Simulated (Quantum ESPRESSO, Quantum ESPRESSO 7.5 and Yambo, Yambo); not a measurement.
**A GW chain in Yambo: CuCl (Nantokite)**

Aim: the G0W0 gap of CuCl (Nantokite) on PBE, step by step.

Program: Quantum ESPRESSO 7.5 and Yambo 5.3.0. Level of theory: PBE and many-body steps on it, plane waves. Results are calculated unless marked as measured.

The database entry behind the starting cell differs from later determinations by our own check (0.1 to 0.3 % short, probably kX units), so it need not match the best structure at ambient conditions.

In doubt: a PseudoDojo file used here is known to give poor structures and forces, which bears on pressures, cells, forces and phonons.

## Step 1: Starting point

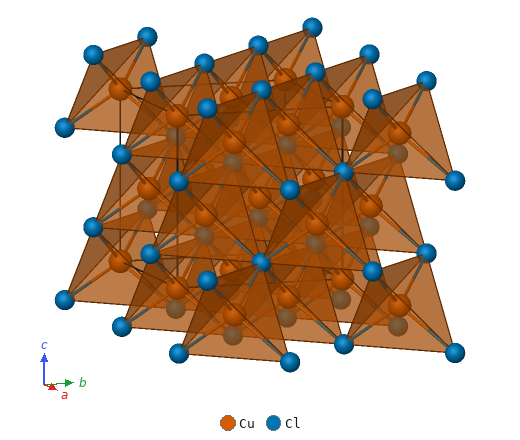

The starting structure, seen slightly off an axis (copper orange, chlorine blue). 2×1×1 cells are drawn. This picture shows the conventional cell, with its axes. Some periodic images of atoms are drawn too.

The cell and positions come from the Crystallography Open Database and are kept as given unless a step says otherwise.

## Step 2: Ground state

This step: Quantum ESPRESSO 7.5; DFT, PBE, plane waves, norm-conserving pseudopotentials.

The ground-state density comes first.

Contents of pw.in:

```
&control
  calculation = 'scf'
  prefix = 'x'
  outdir = 'o'
  pseudo_dir = 'pseudo'
/
&system
  ibrav = 0
  nat = 2
  ntyp = 2
  ecutwfc = 84.0
  nbnd = 18
  force_symmorphic = .true.
/
&electrons
  conv_thr = 1e-10
  electron_maxstep = 80
  mixing_beta = 0.5
/
ATOMIC_SPECIES
  Cu 63.546 Cu.upf
  Cl 35.45 Cl.upf
CELL_PARAMETERS angstrom
  -0.0000000000 2.7028500000 2.7028500000
  2.7028500000 -0.0000000000 2.7028500000
  2.7028500000 2.7028500000 -0.0000000000
ATOMIC_POSITIONS crystal
  Cu 0.0000000000 0.0000000000 0.0000000000
  Cl 0.2500000000 0.2500000000 0.2500000000
K_POINTS automatic
  6 6 6 0 0 0
```

Launch:

```console
OMP_NUM_THREADS=1 mpirun -n 4 pw.x -nk 4 -in pw.in > pw.out
```

Output:

```text
Program PWSCF v.7.5 starts

     This program is part of the open-source Quantum ESPRESSO suite
     for quantum simulation of materials; please cite
         "P. Giannozzi et al., J. Phys.:Condens. Matter 21 395502 (2009);
         "P. Giannozzi et al., J. Phys.:Condens. Matter 29 465901 (2017);
         "P. Giannozzi et al., J. Chem. Phys. 152 154105 (2020);
     in publications or presentations arising from this work. More details at
     Message from routine setup:
     using ibrav=0 with symmetry is DISCOURAGED, use correct ibrav instead

     G-vector sticks info

     bravais-lattice index     =            0
     lattice parameter (alat)  =       7.2233  a.u.
     unit-cell volume          =     266.4971 (a.u.)^3
     number of atoms/cell      =            2
     number of atomic types    =            2
     number of electrons       =        26.00
     number of Kohn-Sham states=           18
     kinetic-energy cutoff     =      84.0000  Ry
     charge density cutoff     =     336.0000  Ry
     scf convergence threshold =      1.0E-10
     mixing beta               =       0.5000
     number of iterations used =            8  plain     mixing
     Exchange-correlation= PBE
                           (   1   4   3   4   0   0   0)

     celldm(1)=   7.223303  celldm(2)=   0.000000  celldm(3)=   0.000000
     celldm(4)=   0.000000  celldm(5)=   0.000000  celldm(6)=   0.000000

     crystal axes: (cart. coord. in units of alat)
               a(1) = (  -0.000000   0.707107   0.707107 )
               a(2) = (   0.707107  -0.000000   0.707107 )
               a(3) = (   0.707107   0.707107  -0.000000 )

     reciprocal axes: (cart. coord. in units 2 pi/alat)
               b(1) = ( -0.707107  0.707107  0.707107 )
               b(2) = (  0.707107 -0.707107  0.707107 )
               b(3) = (  0.707107  0.707107 -0.707107 )
     Pseudo is Norm-conserving + core correction, Zval = 19.0
     Generated using ONCVPSP code by D. R. Hamann
     Using radial grid of 1492 points,  6 beta functions with:
     Pseudo is Norm-conserving + core correction, Zval =  7.0
     Generated using ONCVPSP code by D. R. Hamann
     Using radial grid of 1028 points,  6 beta functions with:
     Cu               19.00    63.54600     Cu( 1.00)
     Cl                7.00    35.45000     Cl( 1.00)

     24 Sym. Ops. (no inversion) found

   Cartesian axes

     site n.     atom                  positions (alat units)
         1        Cu     tau(   1) = (   0.0000000   0.0000000   0.0000000  )
         2        Cl     tau(   2) = (   0.3535534   0.3535534   0.3535534  )

     number of k points=    16
                       cart. coord. in units 2pi/alat
        k(    1) = (   0.0000000   0.0000000   0.0000000), wk =   0.0092593
        k(    2) = (   0.1178511   0.1178511  -0.1178511), wk =   0.0740741
        k(    3) = (   0.2357023   0.2357023  -0.2357023), wk =   0.0740741
        k(    4) = (  -0.3535534  -0.3535534   0.3535534), wk =   0.0370370
        k(    5) = (   0.2357023   0.0000000  -0.0000000), wk =   0.0555556
        k(    6) = (   0.3535534   0.1178511  -0.1178511), wk =   0.2222222
        k(    7) = (  -0.2357023  -0.4714045   0.4714045), wk =   0.2222222
        k(    8) = (  -0.1178511  -0.3535534   0.3535534), wk =   0.2222222
        k(    9) = (   0.0000000  -0.2357023   0.2357023), wk =   0.1111111
        k(   10) = (   0.4714045   0.0000000  -0.0000000), wk =   0.0555556
     [... 4 further rows ...]
        k(   15) = (  -0.1178511  -0.3535534   0.5892557), wk =   0.2222222
        k(   16) = (  -0.7071068   0.2357023   0.0000000), wk =   0.1111111

     Dense  grid:    27725 G-vectors     FFT dimensions: (  45,  45,  45)

     Initial potential from superposition of free atoms

     starting charge      25.9997, renormalised to      26.0000
     Starting wfcs are   14 randomized atomic wfcs +    4 random wfcs

     per-process dynamical memory:    25.9 Mb

     Self-consistent Calculation

     iteration #  1     ecut=    84.00 Ry     beta= 0.50

     Threshold (ethr) on eigenvalues was too large:
     Diagonalizing with lowered threshold

     total energy              =    -412.04303022 Ry
     estimated scf accuracy    <       0.06510669 Ry

     iteration #  2     ecut=    84.00 Ry     beta= 0.50

     total energy              =    -412.06420816 Ry
     estimated scf accuracy    <       0.04481230 Ry

     iteration #  3     ecut=    84.00 Ry     beta= 0.50

     total energy              =    -412.07073423 Ry
     estimated scf accuracy    <       0.00107357 Ry

     iteration #  4     ecut=    84.00 Ry     beta= 0.50

     total energy              =    -412.07090822 Ry
     estimated scf accuracy    <       0.00026718 Ry

     iteration #  5     ecut=    84.00 Ry     beta= 0.50

     total energy              =    -412.07096997 Ry
     estimated scf accuracy    <       0.00005000 Ry

     iteration #  6     ecut=    84.00 Ry     beta= 0.50

     total energy              =    -412.07098227 Ry
     estimated scf accuracy    <       0.00001583 Ry

     iteration #  7     ecut=    84.00 Ry     beta= 0.50

     total energy              =    -412.07098743 Ry
     estimated scf accuracy    <       0.00000475 Ry

     iteration #  8     ecut=    84.00 Ry     beta= 0.50

     total energy              =    -412.07098796 Ry
     estimated scf accuracy    <       0.00000015 Ry

     iteration #  9     ecut=    84.00 Ry     beta= 0.50

     total energy              =    -412.07098803 Ry
     estimated scf accuracy    <       0.00000003 Ry

     iteration # 10     ecut=    84.00 Ry     beta= 0.50

     total energy              =    -412.07098803 Ry
     estimated scf accuracy    <          4.5E-09 Ry

     iteration # 11     ecut=    84.00 Ry     beta= 0.50

     total energy              =    -412.07098803 Ry
     estimated scf accuracy    <          6.7E-10 Ry

     iteration # 12     ecut=    84.00 Ry     beta= 0.50

     End of self-consistent calculation

          k = 0.0000 0.0000 0.0000 (  3479 PWs)   bands (ev):

  -103.4664 -60.9045 -60.9045 -60.9045  -9.4411   2.6623   2.6623   2.6623
     6.1266   6.1266   7.6222   7.6222   7.6222   8.1554  14.2633  14.2633
    14.2633  19.0394

          k = 0.1179 0.1179-0.1179 (  3482 PWs)   bands (ev):

  -103.4664 -60.9046 -60.9045 -60.9045  -9.3348   2.1625   2.6692   2.6692
     6.1146   6.1146   7.0930   7.4968   7.4968   9.1595  13.7750  14.5814
    14.5814  18.3956

          k = 0.2357 0.2357-0.2357 (  3464 PWs)   bands (ev):

  -103.4664 -60.9048 -60.9045 -60.9045  -9.1095   1.3303   2.6775   2.6775
     6.1435   6.1435   6.5098   7.2227   7.2227  10.2641  13.8221  14.7938
    14.7938  18.8541

          k =-0.3536-0.3536 0.3536 (  3444 PWs)   bands (ev):

     [... further k-points ...]

     highest occupied, lowest unoccupied level (ev):     7.6222    8.1554

!    total energy              =    -412.07098803 Ry
     estimated scf accuracy    <          1.5E-11 Ry

     The total energy is the sum of the following terms:
     one-electron contribution =    -321.44839033 Ry
     hartree contribution      =     170.02892438 Ry
     xc contribution           =     -55.75201323 Ry
     ewald contribution        =    -204.89950885 Ry

     convergence has been achieved in  12 iterations

     XML data file, charge density, pseudopotentials, collected wavefunctions

=------------------------------------------------------------------------------=
   JOB DONE.
=------------------------------------------------------------------------------=
```

It took 7.2 s on 4 MPI ranks of Arm Neoverse V1, shared host; peak memory 0.25 GiB; 29 s of CPU time.

Numbers from this step:

```yaml
total_energy: -5606.5114 eV
gap: 0.5332 eV
k_of_the_valence_top: 0, 0, 0
k_of_the_conduction_bottom: 0, 0, 0
least_direct_gap: 0.5332 eV
```

The gap is direct, at Γ.

## Step 3: Bands along the symmetry lines

The cheap functional maps the bands first; the places of the edges decide which points the dearer methods must see.

Contents of pw.in:

```
&control
  calculation = 'bands'
  prefix = 'x'
  outdir = 'o'
  pseudo_dir = 'pseudo'
/
&system
  ibrav = 0
  nat = 2
  ntyp = 2
  ecutwfc = 84.0
  nbnd = 19
  force_symmorphic = .true.
/
&electrons
  conv_thr = 1e-9
  electron_maxstep = 80
  diago_full_acc = .true.
  diago_thr_init = 5e-6
/
ATOMIC_SPECIES
  Cu 63.546 Cu.upf
  Cl 35.45 Cl.upf
CELL_PARAMETERS angstrom
  -0.0000000000 2.7028500000 2.7028500000
  2.7028500000 -0.0000000000 2.7028500000
  2.7028500000 2.7028500000 -0.0000000000
ATOMIC_POSITIONS crystal
  Cu 0.0000000000 0.0000000000 0.0000000000
  Cl 0.2500000000 0.2500000000 0.2500000000
K_POINTS crystal
  50
  0.00000000 0.00000000 0.00000000 1
  -0.06250000 -0.06250000 0.00000000 1
  -0.12500000 -0.12500000 0.00000000 1
  -0.18750000 -0.18750000 0.00000000 1
  -0.25000000 -0.25000000 0.00000000 1
  -0.31250000 -0.31250000 0.00000000 1
  -0.37500000 -0.37500000 0.00000000 1
  -0.43750000 -0.43750000 0.00000000 1
  -0.50000000 -0.50000000 0.00000000 1
  -0.48437500 -0.48437500 0.03125000 1
  -0.46875000 -0.46875000 0.06250000 1
  -0.45312500 -0.45312500 0.09375000 1
  -0.43750000 -0.43750000 0.12500000 1
  -0.42187500 -0.42187500 0.15625000 1
  -0.40625000 -0.40625000 0.18750000 1
  -0.39062500 -0.39062500 0.21875000 1
  -0.37500000 -0.37500000 0.25000000 1
  -0.37500000 0.00000000 0.37500000 1
  -0.32812500 0.00000000 0.32812500 1
  -0.28125000 0.00000000 0.28125000 1
  -0.23437500 0.00000000 0.23437500 1
  -0.18750000 0.00000000 0.18750000 1
  -0.14062500 0.00000000 0.14062500 1
  -0.09375000 0.00000000 0.09375000 1
  -0.04687500 0.00000000 0.04687500 1
  0.00000000 0.00000000 0.00000000 1
  0.00000000 0.00000000 0.06250000 1
  0.00000000 0.00000000 0.12500000 1
  0.00000000 0.00000000 0.18750000 1
  0.00000000 0.00000000 0.25000000 1
  0.00000000 0.00000000 0.31250000 1
  0.00000000 0.00000000 0.37500000 1
  0.00000000 0.00000000 0.43750000 1
  -0.00000000 -0.00000000 0.50000000 1
  -0.06250000 -0.03125000 0.46875000 1
  -0.12500000 -0.06250000 0.43750000 1
  -0.18750000 -0.09375000 0.40625000 1
  -0.25000000 -0.12500000 0.37500000 1
  -0.31250000 -0.15625000 0.34375000 1
  -0.37500000 -0.18750000 0.31250000 1
  -0.43750000 -0.21875000 0.28125000 1
  -0.50000000 -0.25000000 0.25000000 1
  -0.50000000 -0.28125000 0.21875000 1
  -0.50000000 -0.31250000 0.18750000 1
  -0.50000000 -0.34375000 0.15625000 1
  -0.50000000 -0.37500000 0.12500000 1
  -0.50000000 -0.40625000 0.09375000 1
  -0.50000000 -0.43750000 0.06250000 1
  -0.50000000 -0.46875000 0.03125000 1
  -0.50000000 -0.50000000 0.00000000 1
```

Output:

```text
[banner, memory and clock lines left out]
Program PWSCF v.7.5 starts

     Atomic positions and unit cell read from directory:
     o/x.save/

     Message from routine setup:
     using ibrav=0 with symmetry is DISCOURAGED, use correct ibrav instead

     G-vector sticks info

     bravais-lattice index     =            0
     lattice parameter (alat)  =       7.2233  a.u.
     unit-cell volume          =     266.4971 (a.u.)^3
     number of atoms/cell      =            2
     number of atomic types    =            2
     number of electrons       =        26.00
     number of Kohn-Sham states=           19
     kinetic-energy cutoff     =      84.0000  Ry
     charge density cutoff     =     336.0000  Ry
     Exchange-correlation= PBE
                           (   1   4   3   4   0   0   0)

     celldm(1)=   7.223303  celldm(2)=   0.000000  celldm(3)=   0.000000
     celldm(4)=   0.000000  celldm(5)=   0.000000  celldm(6)=   0.000000

     crystal axes: (cart. coord. in units of alat)
               a(1) = (  -0.000000   0.707107   0.707107 )
               a(2) = (   0.707107  -0.000000   0.707107 )
               a(3) = (   0.707107   0.707107  -0.000000 )

     reciprocal axes: (cart. coord. in units 2 pi/alat)
               b(1) = ( -0.707107  0.707107  0.707107 )
               b(2) = (  0.707107 -0.707107  0.707107 )
               b(3) = (  0.707107  0.707107 -0.707107 )
     Pseudo is Norm-conserving + core correction, Zval = 19.0
     Generated using ONCVPSP code by D. R. Hamann
     Using radial grid of 1492 points,  6 beta functions with:
     Pseudo is Norm-conserving + core correction, Zval =  7.0
     Generated using ONCVPSP code by D. R. Hamann
     Using radial grid of 1028 points,  6 beta functions with:
     Cu               19.00    63.54600     Cu( 1.00)
     Cl                7.00    35.45000     Cl( 1.00)

     24 Sym. Ops. (no inversion) found

   Cartesian axes

     site n.     atom                  positions (alat units)
         1        Cu     tau(   1) = (   0.0000000   0.0000000   0.0000000  )
         2        Cl     tau(   2) = (   0.3535534   0.3535534   0.3535534  )

     number of k points=    50
                       cart. coord. in units 2pi/alat
        k(    1) = (   0.0000000   0.0000000   0.0000000), wk =   0.0400000
        k(    2) = (   0.0000000   0.0000000  -0.0883883), wk =   0.0400000
        k(    3) = (   0.0000000   0.0000000  -0.1767767), wk =   0.0400000
[...]
[... 38 further rows ...]
        k(   49) = (   0.0441942  -0.0000000  -0.7071068), wk =   0.0400000
        k(   50) = (   0.0000000   0.0000000  -0.7071068), wk =   0.0400000

     Dense  grid:    27725 G-vectors     FFT dimensions: (  45,  45,  45)

     The potential is recalculated from file :
     o/x.save/charge-density

     Starting wfcs are   14 randomized atomic wfcs +    5 random wfcs

     Band Structure Calculation

     End of band structure calculation

          k = 0.0000 0.0000 0.0000 (  3479 PWs)   bands (ev):

  -103.4665 -60.9046 -60.9046 -60.9046  -9.4411   2.6623   2.6623   2.6623
     6.1266   6.1266   7.6222   7.6222   7.6222   8.1554  14.2633  14.2633
    14.2633  19.0394  19.0395

          k = 0.0000 0.0000-0.0884 (  3483 PWs)   bands (ev):

  -103.4665 -60.9046 -60.9046 -60.9046  -9.4199   2.5682   2.6568   2.6568
[...]
14.3672  18.5788  19.0708

          k = 0.0000 0.0000-0.1768 (  3475 PWs)   bands (ev):

[...]
14.6695  17.6173  19.1633

          k =-0.0000 0.0000-0.2652 (  3487 PWs)   bands (ev):

[...]
k = 0.0000 0.0000-0.3536 (  3479 PWs)   bands (ev):

[...]
k = 0.0000-0.0000-0.4419 (  3467 PWs)   bands (ev):

[...]
k =-0.0000 0.0000-0.5303 (  3451 PWs)   bands (ev):

[...]
k = 0.0000-0.0000-0.6187 (  3443 PWs)   bands (ev):

[...]
k = 0.5303-0.0000-0.5303 (  3444 PWs)   bands (ev):

[...]
k = 0.0000 0.0000 0.0000 (  3479 PWs)   bands (ev):

[...]
k = 0.1326 0.0000-0.7071 (  3448 PWs)   bands (ev):

[...]
k = 0.0884-0.0000-0.7071 (  3452 PWs)   bands (ev):

[...]
k = 0.0442-0.0000-0.7071 (  3458 PWs)   bands (ev):

[...]
18.3747  18.5952  20.2421

          k = 0.0000 0.0000-0.7071 (  3490 PWs)   bands (ev):

  -103.4665 -60.9051 -60.9048 -60.9048  -8.8450   1.0101   2.5332   2.5332
     5.9991   6.2344   6.3166   6.5166   6.5166  11.0414  12.0577  16.3816
    18.5827  18.5827  20.1345

     XML data file, pseudopotentials, collected wavefunctions
```

The job ended after 5.6 s (4 MPI ranks; peak memory 0.22 GiB).

Numbers from this step:

```
gap                        : 0.5333 eV
k of the valence top       : 0, 0, 0
k of the conduction bottom : 0, 0, 0
least direct gap           : 0.5333 eV
```

The gap is 0.533 eV, as in the run before at this level.

Electronic bands along the path, in eV, zero at the top of the highest filled band:

| point | band 10 | band 11 | band 12 | band 13 | band 14 | band 15 | band 16 | band 17 |
| --- | --- | --- | --- | --- | --- | --- | --- | --- |
| Γ | -1.50 | 0.00 | 0.00 | 0.00 | 0.53 | 6.64 | 6.64 | 6.64 |
| X | -1.39 | -1.31 | -1.11 | -1.11 | 3.42 | 4.44 | 8.76 | 10.96 |
| U | -1.42 | -1.34 | -1.03 | -0.88 | 4.19 | 5.09 | 8.04 | 9.13 |
| jump to K | -1.42 | -1.34 | -1.03 | -0.88 | 4.19 | 5.09 | 8.04 | 9.13 |
| Γ | -1.50 | 0.00 | 0.00 | 0.00 | 0.53 | 6.64 | 6.64 | 6.64 |
| L | -1.42 | -1.37 | -0.57 | -0.57 | 2.88 | 6.80 | 7.08 | 7.08 |
| W | -1.59 | -1.32 | -1.12 | -0.79 | 5.03 | 5.20 | 7.39 | 7.77 |
| X | -1.39 | -1.31 | -1.11 | -1.11 | 3.42 | 4.44 | 8.76 | 10.96 |

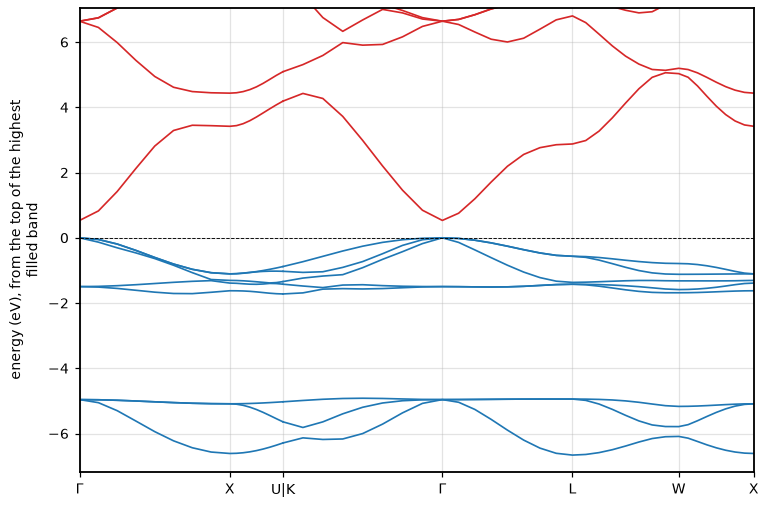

Electronic bands along the path; lines of filled and empty bands in two colours.

[end of part 1 of 3]

[Paths, hosts, dates, memory and timing lines, banners, echoed tables and standing remarks are left out of the program output.]

[Logs are printed without paths, hosts, clocks, repeated set-up lines and the standing remarks that a program may print on its own settings, such as how far it seeks lower states.]

[Runs of the session that timed out or met a known fault of the program may be left out.]

[Hosts, paths, dates, database ids (printed as entryN), source tags and the programs' standing remarks are cut or masked in the printed files.]
